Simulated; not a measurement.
**Dielectric-response calculation of Na2MoO4**

- system: Na2MoO4 (Fd-3m, 14 atoms in the cell)
- method: DFT, PBE, plane-wave PAW, default files, scalar-relativistic, no spin polarisation

The structure derives from a Materials Project entry. It belongs to a series of runs on one base structure; here: electronic dielectric tensor. Figures and captions count atoms from 1; the log counts them from 0 in places.

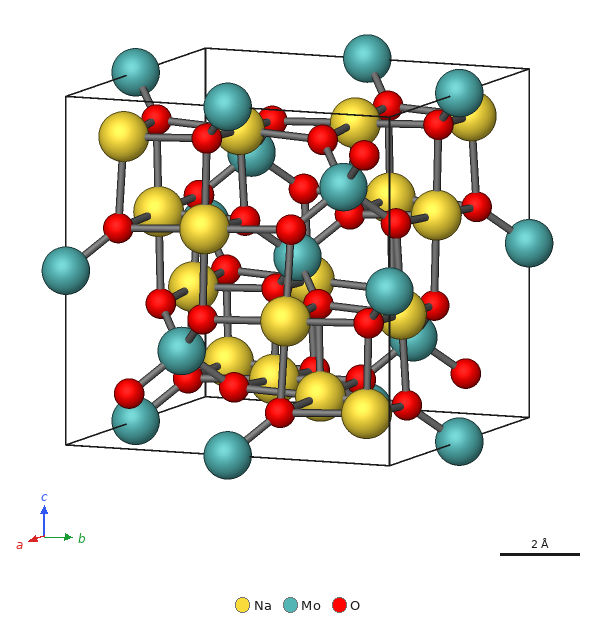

**Figure 1.** The structure as given in the input (ball-and-stick view of the cell 4 times as large as that of the calculation, set on its symmetry axes, seen slightly off an axis). Near neighbours in the crystal (not all of them lie inside the picture): Na has 6 O at 2.37 Å; Mo has 4 O at 1.77 Å; O has 1 Mo at 1.77 Å and 3 Na at 2.37 Å.

**Summary**

| quantity | value |
| --- | --- |
| outcome | converged |
| space group (tolerance 0.01 Å) | Fd-3m (227) |
| electrons treated | 112 |
| free energy | −20406.4564 eV |
| Fermi energy | 4.451 eV |
| gap on the k-point mesh | 4.48 eV |
| largest force (length of the vector) | 0.323 eV/Å |
| ε∞ (xx, yy, zz) | 2.93, 2.93, 2.93 |
| Born charges (mean of the diagonal) | Mo5, Mo6 (3.26 e); all 8 O atoms (−1.44 e); all 4 Na atoms (1.26 e) |
| hardware | 1 thread of Arm Neoverse V1, 24 GiB of memory available, shared host |
| wall time | 90 s |
| peak memory | 0.91 GiB |

**Input**
```yaml
crystal:
  lattice:
    - [0.0, 4.5156359413, 4.5156359413]
    - [4.5156359413, 0.0, 4.5156359413]
    - [4.5156359413, 4.5156359413, 0.0]
  atoms:
    - { symbol: Na, position: [0.125, 0.125, 0.125] }
    - { symbol: Na, position: [0.625, 0.125, 0.125] }
    - { symbol: Na, position: [0.125, 0.125, 0.625] }
    - { symbol: Na, position: [0.125, 0.625, 0.125] }
    - { symbol: Mo, position: [0.5, 0.5, 0.5] }
    - { symbol: Mo, position: [0.75, 0.75, 0.75] }
    - { symbol: O, position: [0.86330151, 0.86330151, 0.86330151] }
    - { symbol: O, position: [0.83990453, 0.38669849, 0.38669849] }
    - { symbol: O, position: [0.38669849, 0.38669849, 0.83990453] }
    - { symbol: O, position: [0.38669849, 0.83990453, 0.38669849] }
    - { symbol: O, position: [0.86330151, 0.86330151, 0.41009547] }
    - { symbol: O, position: [0.86330151, 0.41009547, 0.86330151] }
    - { symbol: O, position: [0.38669849, 0.38669849, 0.38669849] }
    - { symbol: O, position: [0.41009547, 0.86330151, 0.86330151] }
kpoints:
  mp_grid: { grid: [4, 4, 4] }
scf:
  occupations: { method: fixed }
hamiltonian:
  xc: pbe
  pseudopotentials: { kind: paw }
output:
  forces: true
dielectric:
  field_mesh: kpoints
```

Launched with:
```bash
dft run input.yaml --threads 1 --pin off --max-ram 2560MiB --backend cpu --events-out ev --progress --plain --runs-dir out
```

**What the program printed**
```
Engine: dft, aarch64-unknown-linux-gnu
Pseudopotentials: kind: paw
Pseudopotential: Na, paw, valence charge 9, recommended cutoff 420 eV (normal), Na.paw
Pseudopotential: Mo, paw, valence charge 14, recommended cutoff 420 eV (normal), Mo.paw
Pseudopotential: O, paw, valence charge 6, recommended cutoff 420 eV (normal), O.paw
Functional definition: PBE
  parameter kappa = 0.804
  parameter beta = 0.06672455060314922
  exchange = pbe_x(kappa = kappa, mu = beta*pi^2/3)
  correlation = pbe_c(beta = beta)
Crystal: 14 atoms, lattice volume = 184.156 Å³
Basis set: ecut = 420 eV, 3647 PW (Γ), exchange–correlation on 96×96×96 points (8 copies of the dense FFT grid, shifted against one another)
Bands: 70, of which v1, the nominal top of the filled ones, is band 56 counted from 1 (55 counted from 0)
Symmetry: 48 space group operations
k-points: 13 of 64 (irreducible under 8 space group operations, time reversal used)
Non-local potential: Na, projectors of the file, l = 0: 3, l = 1: 2, l = 2: 1
Non-local potential: Mo, projectors of the file, l = 0: 3, l = 1: 2, l = 2: 2, l = 3: 1
Non-local potential: O, projectors of the file, l = 0: 2, l = 1: 2, l = 2: 1
PAW form: soft (Blöchl's): semilocal exchange-correlation on the pseudo side does not see the compensation charge
PAW one-centre angular grid: Na, 110 points (default); XC on 64 Gauss nodes
PAW one-centre angular grid: Mo, 590 points (default); XC on 64 Gauss nodes
PAW one-centre angular grid: O, 110 points (default); XC on 64 Gauss nodes
Initial density: superposition of atomic densities (neutral atoms: chi_scale 0, normalization atom), corrected by the library's trained network
Initial wavefunctions: pseudopotential atomic-orbital guess
Functional: x = pbe(κ = 0.804, μ = 0.2195149727645171), c = pbe(β = 0.06672455060314922)
SCF iter   1: F=—  HF=-20406.456325 eV  |F-HF|=—  |Δ(HF+E_count)|=         —  Δρ=1.97e-3  dr2=1.36e-2  ethr=1.77e-3  ⟨swp⟩=4.0  Hψ=2935  notcnv=0  defer=130
preconditioner: auto → Resta (q_TF=auto, 2.511 Å⁻¹)  ε∞=3.6  [insulator: Δε(μ)=4.452 eV  Ē_g=15.983 eV  n_scr=58 (ndim 8)  ℏωp=25.7 eV  f_vac=0.045  ε∞_Penn≈3.6]
SCF iter   2: F=—  HF=-20406.456016 eV  |F-HF|=—  |Δ(HF+E_count)|=   3.09e-4  Δρ=1.43e-3  dr2=3.20e-3  ethr=1.22e-5  ⟨swp⟩=2.0  Hψ=1305  notcnv=0  defer=154
SCF iter   3: F=—  HF=-20406.455849 eV  |F-HF|=—  |Δ(HF+E_count)|=   1.68e-4  Δρ=5.41e-4  dr2=6.17e-4  ethr=2.86e-6  ⟨swp⟩=2.0  Hψ=1223  notcnv=0  defer=156
SCF iter   4: F=—  HF=-20406.456113 eV  |F-HF|=—  |Δ(HF+E_count)|=   2.64e-4  Δρ=2.06e-4  dr2=9.29e-5  ethr=5.51e-7  ⟨swp⟩=2.0  Hψ=908  notcnv=0  defer=125
SCF iter   5: F=—  HF=-20406.456168 eV  |F-HF|=—  |Δ(HF+E_count)|=   5.43e-5  Δρ=4.06e-5  dr2=3.27e-6  ethr=8.29e-8  ⟨swp⟩=2.0  Hψ=1100  notcnv=0  defer=122
SCF iter   6: F=—  HF=-20406.456382 eV  |F-HF|=—  |Δ(HF+E_count)|=   2.15e-4  Δρ=8.13e-6  dr2=8.86e-8  ethr=2.92e-9  ⟨swp⟩=2.0  Hψ=1360  notcnv=0  defer=122
SCF iter   7: F=—  HF=-20406.456383 eV  |F-HF|=—  |Δ(HF+E_count)|=   1.92e-7  Δρ=1.86e-6  dr2=3.27e-9  ethr=7.91e-11  ⟨swp⟩=2.0  Hψ=1490  notcnv=0  defer=122
SCF iter   8: F=—  HF=-20406.456383 eV  |F-HF|=—  |Δ(HF+E_count)|=   9.80e-9  Δρ=3.53e-7  dr2=1.81e-10  ethr=2.92e-12  ⟨swp⟩=2.0  Hψ=1516  notcnv=0  defer=122
SCF iter   9: F=-20406.456383 eV  HF=-20406.456383 eV  |F-HF|=1.09e-11  |Δ(HF+E_count)|=  2.44e-10  Δρ=8.59e-8  dr2=1.29e-11  ethr=1.00e-12  ⟨swp⟩=10.5  Hψ=3982  notcnv=0
SCF 1 converged in 9 iterations: F = -20406.456383 eV  dr2 = 1.29e-11
  greatest PAW one-centre occupation: 0.999 electrons in one spin orbital (limit 2), on the Na atom at site 3 (counted from 0), in its partial waves of l = 0
```

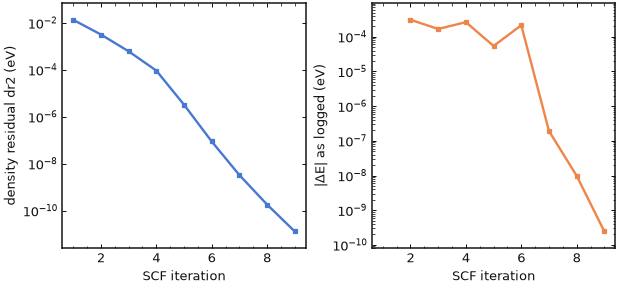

**Figure 2.** Convergence of the self-consistent field: density residual dr2 and size of the energy change against the SCF iteration. The residual falls at every step.

```
NSCF: frozen V_eff on 1 k-points
DFPT response loops at Γ: preconditioner auto → none (the input reference at scf.mixing.eps_inf says where Resta's filter doesn't serve); β = 0.50; Broyden in place of MSR1
SCF converged after 9 iterations
Free energy (F): -20406.456383 eV
Harris-Foulkes:  -20406.456383 eV  (|F-HF|=1.09e-11)
Internal energy: -20406.456383 eV  (E = F + TS)
E sigma→0 (E₀):  -20406.456383 eV
Fermi energy:    4.451124 eV
--- Per-component energies (eV) ---
  E_band       = -1362.743720
  E_kinetic    = 2764.904284
  E_local      = -10342.953107  (includes V_loc(G=0)·N_el)
  E_nonlocal   = 1126.908486
  E_hartree    = 3614.328017
  E_xc         = -1113.568876
  E_vxc        = -1411.216389  (∫ρ·V_xc dr)
  E_paw        = -8717.054718  (= ΣΔE_a)
  E_vpaw       = -729.063173  (= ΣTr[D̂ρ^β])
  E_aug_tail   = 0.020160  (compensation charges beyond the density's cutoff)
  E_ewald      = -7739.040630
  E_smearing   = -0.000000  (= −TS)
  E_closure    = 0.000000  (closes the sum)
  Σ components = -20406.456383   (vs F -20406.456383, Δ=0.00e0)
--- Forces (eV/Å), atoms counted from 1 ---
  atom   1  Na     0.00000000    -0.00000000     0.00000000
  atom   2  Na     0.00000000     0.00000000     0.00000000
  atom   3  Na     0.00000000    -0.00000000    -0.00000000
  atom   4  Na     0.00000000    -0.00000000    -0.00000000
  atom   5  Mo     0.00000000     0.00000000     0.00000000
  atom   6  Mo     0.00000000     0.00000000     0.00000000
  atom   7  O      0.18631890     0.18631890     0.18631890
  atom   8  O     -0.18631890     0.18631890     0.18631890
  atom   9  O      0.18631890     0.18631890    -0.18631890
  atom  10  O      0.18631890    -0.18631890     0.18631890
  atom  11  O     -0.18631890    -0.18631890     0.18631890
  atom  12  O     -0.18631890     0.18631890    -0.18631890
  atom  13  O     -0.18631890    -0.18631890    -0.18631890
  atom  14  O      0.18631890    -0.18631890    -0.18631890
  max |Σ_I F_I| component: 1.11e-16 eV/Å
--- Band table (eV; the first three rows and the last of 13) ---
  k-point 0: bands = ["-55.8151", "-55.8136", "-43.8841", "-43.8727", "-43.8727", "-43.8727", "-30.1367", "-30.1367", "-30.1367", "-30.1285", "-30.1285", "-30.1285", "-16.0009", "-15.8921", "-15.8921", "-15.8921", "-15.8028", "-15.8028", "-15.7852", "-15.7852", "-15.7852", "-15.7502", "-15.7502", "-15.7502", "-11.6959", "-11.1241", "-10.9731", "-10.9731", "-10.9731", "-10.9115", "-10.9115", "-10.9115", "0.8812", "0.8812", "1.0392", "1.0392", "1.0392", "1.5622", "1.5622", "1.5622", "1.9973", "2.1989", "2.1989", "2.4013", "2.7059", "2.7059", "2.7059", "4.0255", "4.0255", "4.0255", "4.4074", "4.4074", "4.4074", "4.4511", "4.4511", "4.4511", "8.9549", "8.9549", "9.2290", "9.2290", "10.0267", "10.5641", "10.5641", "10.5641", "11.6946", "11.6946", "11.6946", "14.4465", "14.6602", "14.8776"]
  k-point 1: bands = ["-55.8149", "-55.8138", "-43.8829", "-43.8739", "-43.8727", "-43.8727", "-30.1374", "-30.1374", "-30.1370", "-30.1282", "-30.1278", "-30.1278", "-15.9841", "-15.8890", "-15.8816", "-15.8816", "-15.8085", "-15.8020", "-15.8020", "-15.7871", "-15.7871", "-15.7596", "-15.7596", "-15.7502", "-11.6042", "-11.1844", "-11.0358", "-10.9690", "-10.9690", "-10.9163", "-10.9163", "-10.8831", "0.8947", "0.9478", "0.9478", "1.0402", "1.0402", "1.3313", "1.5556", "1.5556", "2.0577", "2.0577", "2.2624", "2.5601", "2.8895", "2.8895", "2.9972", "3.9817", "3.9817", "4.0675", "4.1100", "4.3065", "4.3065", "4.4039", "4.4168", "4.4168", "8.9928", "8.9928", "9.2539", "9.2539", "10.2580", "10.5848", "10.5848", "10.7635", "11.1296", "11.6416", "11.6416", "13.8599", "14.5602", "15.2437"]
  k-point 2: bands = ["-55.8147", "-55.8140", "-43.8813", "-43.8756", "-43.8727", "-43.8727", "-30.1380", "-30.1380", "-30.1372", "-30.1280", "-30.1272", "-30.1272", "-15.9640", "-15.8770", "-15.8688", "-15.8688", "-15.8440", "-15.7987", "-15.7987", "-15.7936", "-15.7936", "-15.7691", "-15.7691", "-15.7501", "-11.4541", "-11.2931", "-11.1010", "-10.9642", "-10.9642", "-10.9220", "-10.9220", "-10.8624", "0.7182", "0.9779", "0.9779", "1.0967", "1.0967", "1.2705", "1.5833", "1.5833", "1.8642", "1.8642", "2.5643", "2.5941", "3.1536", "3.1536", "3.4456", "3.6206", "3.8005", "3.8005", "4.1270", "4.2706", "4.2706", "4.3393", "4.3738", "4.3738", "9.0340", "9.0340", "9.2755", "9.2755", "10.1371", "10.6060", "10.6060", "10.6188", "11.5884", "11.5884", "12.0005", "12.6300", "14.5434", "15.8552"]
  k-point 12: bands = ["-55.8143", "-55.8143", "-43.8784", "-43.8784", "-43.8727", "-43.8727", "-30.1393", "-30.1393", "-30.1326", "-30.1326", "-30.1259", "-30.1259", "-15.9235", "-15.9235", "-15.8494", "-15.8494", "-15.8300", "-15.8300", "-15.8018", "-15.8018", "-15.7781", "-15.7781", "-15.7658", "-15.7658", "-11.3452", "-11.3452", "-11.0643", "-11.0643", "-10.9382", "-10.9382", "-10.8954", "-10.8954", "0.6904", "0.6904", "1.1861", "1.1861", "1.4287", "1.4287", "1.5160", "1.5160", "1.5507", "1.5507", "2.7661", "2.7661", "3.2517", "3.2517", "3.5250", "3.5250", "3.9895", "3.9895", "4.0609", "4.0609", "4.2278", "4.2278", "4.2472", "4.2472", "9.0634", "9.0634", "9.2388", "9.2388", "10.2518", "10.2518", "10.8132", "10.8132", "11.2736", "11.2736", "13.1748", "13.1748", "13.6737", "13.6737"]
--- Dielectric response (ions clamped): 1 representative field direction + reference, on 13 of 64 k-points (Σ response iterations 9) ---
  k mesh reduced under 8 symmetry operations, with k and −k counted as one. Each operation leaves every solved perturbation unchanged. A smaller set is not considered because the run solves the response to a homogeneous field
  ε∞ (high-frequency dielectric tensor):
        2.926403    -0.000000    -0.000000
        0.000000     2.926403    -0.000000
        0.000000     0.000000     2.926403
  Born effective charges Z* (e; rows j = field, columns β = displacement):
    site 0:
         1.25730   -0.24778   -0.24778
        -0.24778    1.25730   -0.24778
        -0.24778   -0.24778    1.25730
    site 1:
         1.25730    0.24778    0.24778
         0.24778    1.25730   -0.24778
         0.24778   -0.24778    1.25730
    site 2:
         1.25730   -0.24778    0.24778
        -0.24778    1.25730    0.24778
         0.24778    0.24778    1.25730
    site 3:
         1.25730    0.24778   -0.24778
         0.24778    1.25730    0.24778
        -0.24778    0.24778    1.25730
    site 4:
         3.25585   -0.00000    0.00000
         0.00000    3.25585   -0.00000
         0.00000    0.00000    3.25585
    site 5:
         3.25585   -0.00000    0.00000
         0.00000    3.25585   -0.00000
         0.00000    0.00000    3.25585
    site 6:
        -1.44261   -0.58223   -0.58223
        -0.58223   -1.44261   -0.58223
        -0.58223   -0.58223   -1.44261
    site 7:
        -1.44261    0.58223    0.58223
         0.58223   -1.44261   -0.58223
         0.58223   -0.58223   -1.44261
    site 8:
        -1.44261   -0.58223    0.58223
        -0.58223   -1.44261    0.58223
         0.58223    0.58223   -1.44261
    site 9:
        -1.44261    0.58223   -0.58223
         0.58223   -1.44261    0.58223
        -0.58223    0.58223   -1.44261
    site 10:
        -1.44261   -0.58223    0.58223
        -0.58223   -1.44261    0.58223
         0.58223    0.58223   -1.44261
    site 11:
        -1.44261    0.58223   -0.58223
         0.58223   -1.44261    0.58223
        -0.58223    0.58223   -1.44261
    site 12:
        -1.44261   -0.58223   -0.58223
        -0.58223   -1.44261   -0.58223
        -0.58223   -0.58223   -1.44261
    site 13:
        -1.44261    0.58223    0.58223
         0.58223   -1.44261   -0.58223
         0.58223   -0.58223   -1.44261
  Z* charge neutrality: 1.735e-5 e pre-enforcement
  k-mesh period / interband length: 25.5 Å / 0.98 Å = 26.16 at k = (0.0000, 0.0000, -0.5000), direct gap 4.660 eV — 14 or more, which is no proof of convergence
```

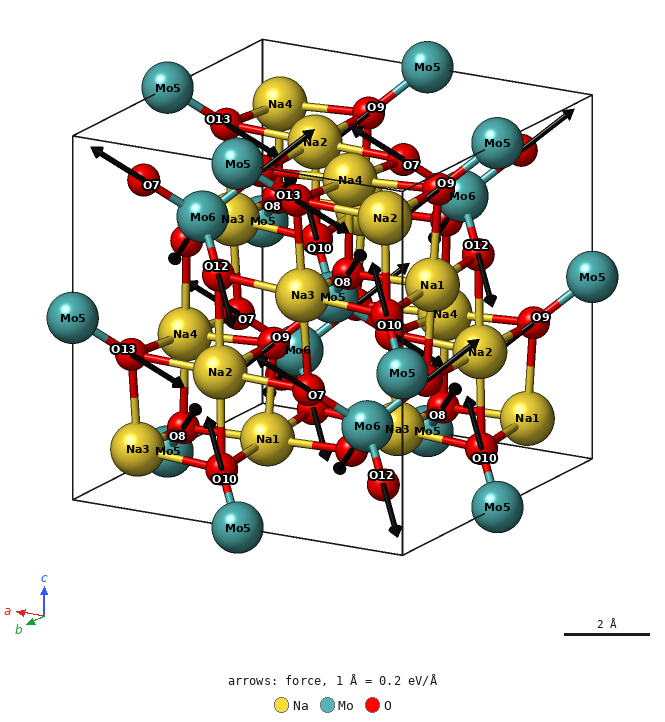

**Figure 3.** Forces on the atoms as black arrows (ball-and-stick view of the cell 4 times as large as that of the calculation, set on its symmetry axes, seen at an oblique angle; atoms are numbered from 1 in the order of the input). The largest act on all 8 O atoms (0.32 eV/Å). The geometry is not a stationary point of this energy.

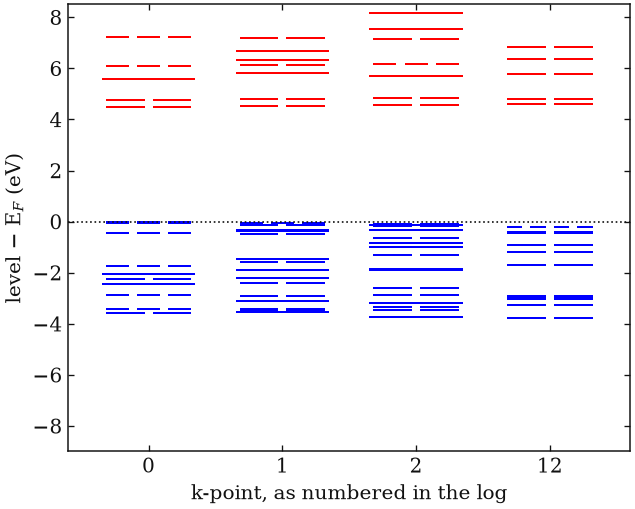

**Figure 4.** Kohn–Sham levels near the Fermi level (dotted) at the few k-points that the log prints; levels within 0.02 eV of each other stand side by side. Among these points the highest filled and lowest empty levels are 4.50 eV apart; the gap on the full mesh, 4.48 eV, has an edge at a point that isn't printed.
